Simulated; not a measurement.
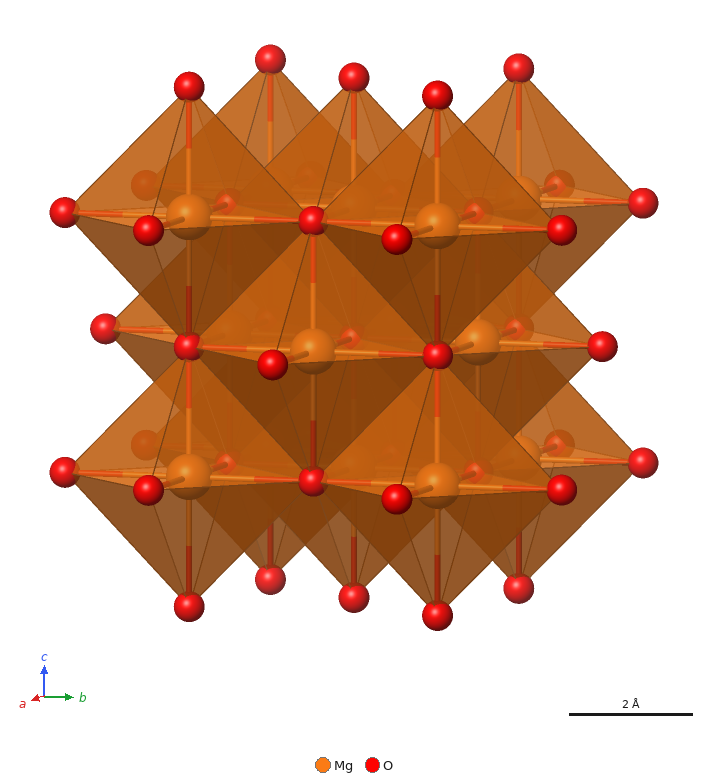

Figure 1. The input geometry (polyhedral view of the cell 4 times as large as that of the calculation, set on its symmetry axes, seen slightly off an axis; polyhedra are completed across the faces of the cell). An atom can appear more than once, as a periodic image.

# Single-point calculation, with input and output: MgO

MgO (Fm-3m, 2 atoms in the cell), computed with DFT, PBEsol, dispersion d3bjatm, plane waves, PAW, no spin polarisation.

The structure derives from an entry of the Crystallography Open Database.

**Log**
```
Engine: dft, aarch64-unknown-linux-gnu
Pseudopotentials: kind: paw
Pseudopotential: Mg, paw, valence charge 10, recommended cutoff 420 eV (normal), Mg.paw
Pseudopotential: O, paw, valence charge 6, recommended cutoff 420 eV (normal), O.paw
Functional definition: PBEsol
  exchange = pbesol_x
  correlation = pbesol_c
Crystal: 2 atoms, lattice volume = 19.468 Å³
Basis set: ecut = 420 eV, 339 PW (Γ), exchange–correlation on 48×48×48 points (8 copies of the dense FFT grid, shifted against one another)
Bands: 12, of which v1, the nominal top of the filled ones, is band 8 counted from 1 (7 counted from 0)
Symmetry: 48 space group operations
Space group: Fm-3m (ITA 225), of the structure as read, at distance tolerance 2.7e-5 Å
k-points: 56 of 1331
Non-local potential: Mg, projectors of the file, l = 0: 3, l = 1: 2, l = 2: 1
Non-local potential: O, projectors of the file, l = 0: 2, l = 1: 2, l = 2: 1
PAW form: soft (Blöchl's): semilocal exchange-correlation on the pseudo side does not see the compensation charge
PAW frozen core: Mg, regenerated for the run's functional, and the local potential with it (the file was generated under x = pbe(κ = 0.804, μ = 0.2195149727645171), c = pbe(β = 0.06672455060314922))
PAW frozen core: O, regenerated for the run's functional, and the local potential with it (the file was generated under x = pbe(κ = 0.804, μ = 0.2195149727645171), c = pbe(β = 0.06672455060314922))
PAW one-centre angular grid: Mg, 110 points (default); XC on 64 Gauss nodes
PAW one-centre angular grid: O, 110 points (default); XC on 64 Gauss nodes
Initial density: superposition of atomic densities (neutral atoms: chi_scale 0, normalization atom), corrected by the library's trained network
Initial wavefunctions: pseudopotential atomic-orbital guess
Functional: x = pbesol(κ = 0.804, μ = 0.12345679012345678), c = pbesol(β = 0.046)
SCF iter   1: F=—  HF=-2476.298170 eV  |F-HF|=—  |Δ(HF+E_count)|=         —  Δρ=1.39e-2  dr2=3.04e-2  ethr=1.77e-3  ⟨swp⟩=5.9  Hψ=3958  notcnv=0
preconditioner: auto → none  [insulator: Δε(μ)=4.123 eV  Ē_g=17.828 eV  σ=0.010 eV  W_gap=1.00  n_scr=8 (ndim 8)  ℏωp=23.8 eV  f_vac=0.000  D(μ)=0.00/eV (n_scr^D=0)  ε∞_Penn≈2.8]
SCF iter   2: F=—  HF=-2476.290372 eV  |F-HF|=—  |Δ(HF+E_count)|=   7.80e-3  Δρ=4.01e-3  dr2=3.10e-3  ethr=1.90e-4  ⟨swp⟩=2.0  Hψ=1331  notcnv=0
SCF iter   3: F=—  HF=-2476.289634 eV  |F-HF|=—  |Δ(HF+E_count)|=   7.38e-4  Δρ=6.34e-4  dr2=4.26e-5  ethr=1.94e-5  ⟨swp⟩=2.0  Hψ=1071  notcnv=0
SCF iter   4: F=—  HF=-2476.289627 eV  |F-HF|=—  |Δ(HF+E_count)|=   7.39e-6  Δρ=1.25e-4  dr2=1.26e-6  ethr=2.66e-7  ⟨swp⟩=2.1  Hψ=1205  notcnv=0
SCF iter   5: F=—  HF=-2476.289626 eV  |F-HF|=—  |Δ(HF+E_count)|=   1.01e-6  Δρ=4.25e-5  dr2=1.49e-7  ethr=7.89e-9  ⟨swp⟩=2.3  Hψ=968  notcnv=0
SCF iter   6: F=-2476.289626 eV  HF=-2476.289626 eV  |F-HF|=9.91e-10  |Δ(HF+E_count)|=   7.37e-8  Δρ=4.61e-6  dr2=2.27e-9  ethr=6.25e-10  ⟨swp⟩=8.7  Hψ=4553  notcnv=0
SCF 1 converged in 6 iterations: F = -2476.289626 eV  dr2 = 2.27e-9
  greatest PAW one-centre occupation: 1.000 electrons in one spin orbital (limit 2), on the Mg atom at site 0 (counted from 0), in its partial waves of l = 0
```

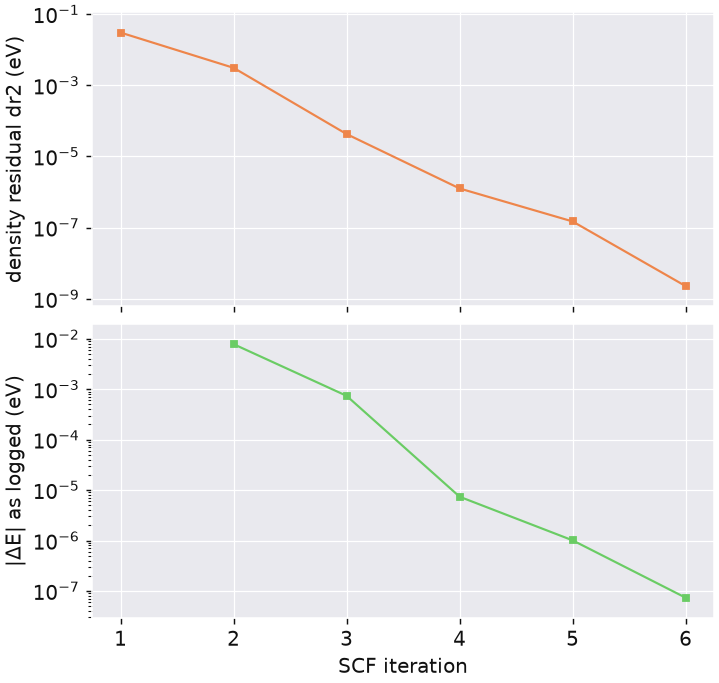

Figure 2. Convergence of the self-consistent field: density residual dr2 and size of the energy change against the SCF iteration. The residual falls at every step.

```
NSCF: frozen V_eff on 36 k-points
SCF converged after 6 iterations
Free energy (F): -2476.289626 eV
Harris-Foulkes:  -2476.289626 eV  (|F-HF|=9.91e-10)
Internal energy: -2476.289626 eV  (E = F + TS)
E sigma→0 (E₀):  -2476.289626 eV
Fermi energy:    9.643438 eV
--- Per-component energies (eV) ---
  E_band       = -300.556148
  E_kinetic    = 253.804983
  E_local      = -1626.823684  (includes V_loc(G=0)·N_el)
  E_nonlocal   = 143.674378
  E_hartree    = 561.849528
  E_xc         = -103.514525
  E_vxc        = -133.358761  (∫ρ·V_xc dr)
  E_paw        = -433.162172  (= ΣΔE_a)
  E_vpaw       = -61.553659  (= ΣTr[D̂ρ^β])
  E_aug_tail   = 0.002448  (compensation charges beyond the density's cutoff)
  E_ewald      = -1271.782415
  E_disp       = -0.432318  (pairwise vdW)
  E_core_change = 0.094150  (= ΣΔE_core)
  E_smearing   = -0.000000  (= −TS)
  E_closure    = 0.000000  (closes the sum)
  Σ components = -2476.289626   (vs F -2476.289626, Δ=0.00e0)
--- Forces (eV/Å), atoms counted from 1 ---
  atom   1  Mg    -0.00000000     0.00000000     0.00000000
  atom   2  O      0.00000000    -0.00000000     0.00000000
  max |Σ_I F_I| component: 2.02e-29 eV/Å
--- Stress (GPa, compression-positive) ---
       -9.031519       0.000000      -0.000000
        0.000000      -9.031519      -0.000000
       -0.000000       0.000000      -9.031519
  P = ⅓ Tr σ = -9.0315 GPa (-90.315 kbar)
--- PAW observables at the nuclei: V_zz in 10²¹ V/m², potentials from the cell's mean, atoms counted from 1 ---
  atom   1  Mg V_zz =    -0.000000   η = 0.0000   by run symmetry: forbidden
            electrostatic potential = -1103.787724 V   contact ρ = 7761.938259 e/Å³
  atom   2  O  V_zz =    -0.000000   η = 0.0000   by run symmetry: forbidden
            electrostatic potential = -623.163499 V   contact ρ = 2141.707727 e/Å³
--- Band table (eV; the first three rows and the last of 56) ---
  k-point 0: bands = ["-64.4846", "-31.4030", "-31.4030", "-31.4030", "-9.4749", "7.5141", "7.5141", "7.5141", "11.7616", "22.9571", "22.9571", "22.9571"]
  k-point 1: bands = ["-64.4840", "-31.4090", "-31.4036", "-31.4036", "-9.3893", "6.9577", "7.4599", "7.4599", "12.3036", "21.8507", "23.1440", "23.1440"]
  k-point 2: bands = ["-64.4825", "-31.4252", "-31.4053", "-31.4053", "-9.1508", "5.8093", "7.3223", "7.3223", "13.3811", "20.3926", "23.5451", "23.5451"]
  k-point 55: bands = ["-64.4750", "-31.4498", "-31.4469", "-31.4279", "-7.9717", "4.5178", "4.7187", "5.9381", "18.3516", "18.9853", "19.1075", "22.6758"]
```

**File rho_z.tsv**
```
# z_ang	rho[e/angstrom^3]
# format = dft-planar-average/11
# lattice	0.000000000	2.135150000	2.135150000
# lattice	2.135150000	0.000000000	2.135150000
# lattice	2.135150000	2.135150000	0.000000000
# sites	2
# site	12	0.000000000	0.000000000	0.000000000
# site	8	2.135150000	2.135150000	2.135150000
0.000000	1.708482e0
0.125815	1.586201e0
0.251630	1.272672e0
0.377445	8.963688e-1
0.503260	5.875498e-1
0.629075	4.154139e-1
0.754890	3.784934e-1
0.880704	4.386999e-1
1.006519	5.548073e-1
1.132334	6.915794e-1
1.258149	8.167485e-1
1.383964	9.029758e-1
1.509779	9.334544e-1
1.635594	9.029758e-1
1.761409	8.167485e-1
1.887224	6.915794e-1
2.013039	5.548073e-1
2.138854	4.386999e-1
2.264669	3.784934e-1
2.390483	4.154139e-1
2.516298	5.875498e-1
2.642113	8.963688e-1
2.767928	1.272672e0
2.893743	1.586201e0
```

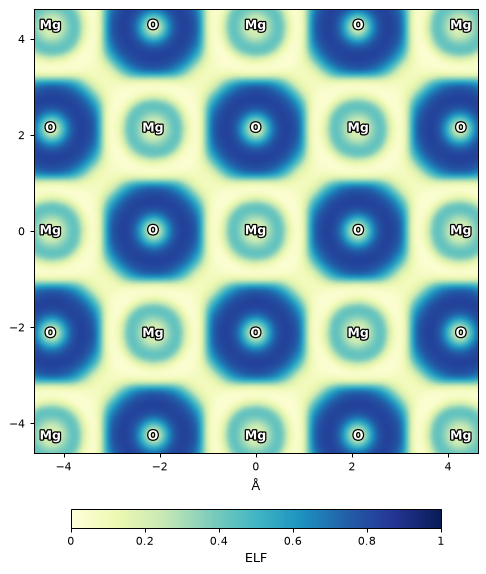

Figure 3. Electron localisation function on the (001) plane of the conventional cell. Mg–O (2.14 Å): the ELF is about 0.35 at the midpoint, as expected for two separate closed shells. Core electrons are frozen (PAW), so the fields are smoothed inside the atomic spheres.

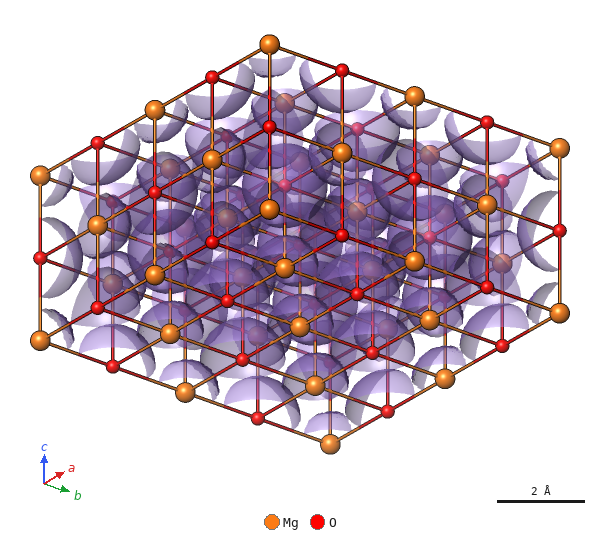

Figure 4. Isosurface of the valence electron density at 0.4 e/Å³ (purple), seen at an oblique angle. Sticks mark near contacts. The outline is the cell set on symmetry axes. At this value the density breaks into separate islands; it holds about 85 % of the electrons treated as valence (semicore included). It is pinched off along the Mg–O (2.14 Å) contacts. On the grid the lowest density along these lines, outside the cores, is 0.27 e/Å³ (Mg–O, 2.14 Å).

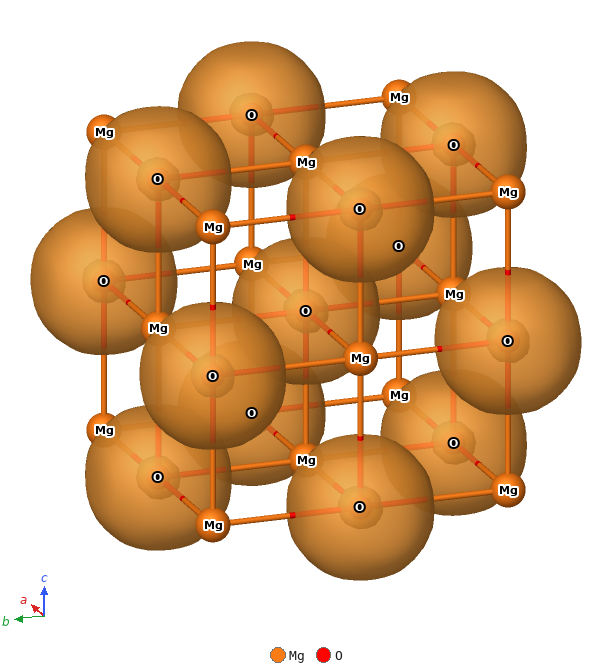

Figure 5. Isosurface of the electron localisation function at 0.6 (orange), seen at an oblique angle. Core shells and regions of very low density are left out. Sticks mark near contacts. The outline is the cell set on symmetry axes. Along the contacts the grid gives the following. Mg–O (2.14 Å): the ELF is about 0.35 at the midpoint (a closed-shell, largely ionic contact).

The run was set up as follows.

**The input**
```yaml
crystal:
  lattice:
    - [0.0, 2.13515, 2.13515]
    - [2.13515, 0.0, 2.13515]
    - [2.13515, 2.13515, 0.0]
  atoms:
    - { symbol: Mg, position: [0.0, 0.0, 0.0] }
    - { symbol: O, position: [0.5, 0.5, 0.5] }
kpoints:
  mp_grid: { grid: [11, 11, 11] }
  band_path:
    path:
      - [0.0, 0.0, 0.0]
      - [0.5, 0.0, 0.5]
      - [0.625, 0.25, 0.625]
      - [0.375, 0.375, 0.75]
      - [0.0, 0.0, 0.0]
      - [0.5, 0.5, 0.5]
      - [0.5, 0.25, 0.75]
      - [0.5, 0.0, 0.5]
    npoints: 5
scf:
  occupations: { method: fermi_dirac, width: 0.01 }
hamiltonian:
  xc: pbesol
  pseudopotentials: { kind: paw }
  dispersion: d3bjatm
output:
  forces: true
  stress: true
  eigenvalues: true
  efg: { contact_densities: true }
  write_density: true
  write_potential: true
  elf: true
  volumetric_format: npy
```

Launch command:
```bash
dft run input.yaml --threads 1 --pin off --max-ram 2048MiB --backend cpu --events-out ev --progress --plain --runs-dir out
```

**Summary**

| quantity | value |
| --- | --- |
| outcome | converged |
| space group (tolerance 0.01 Å) | Fm-3m (225) |
| electrons treated | 16 |
| free energy | −2476.2896 eV |
| Fermi energy | 9.643 eV |
| gap on the k-point mesh | 4.25 eV |
| pressure | −9.03 GPa |
| largest force (length of the vector) | under 0.001 eV/Å |
| hardware | 1 thread of Arm Neoverse V1, 24 GiB of memory available, shared host |
| wall time | 3.1 s |
| peak memory | 0.3 GiB |

**Notes**

Settings chosen away from the usual ones: hamiltonian.dispersion = "d3bjatm". The cell is under a tension of 9.0 GPa at this level, so it is not at its equilibrium volume.
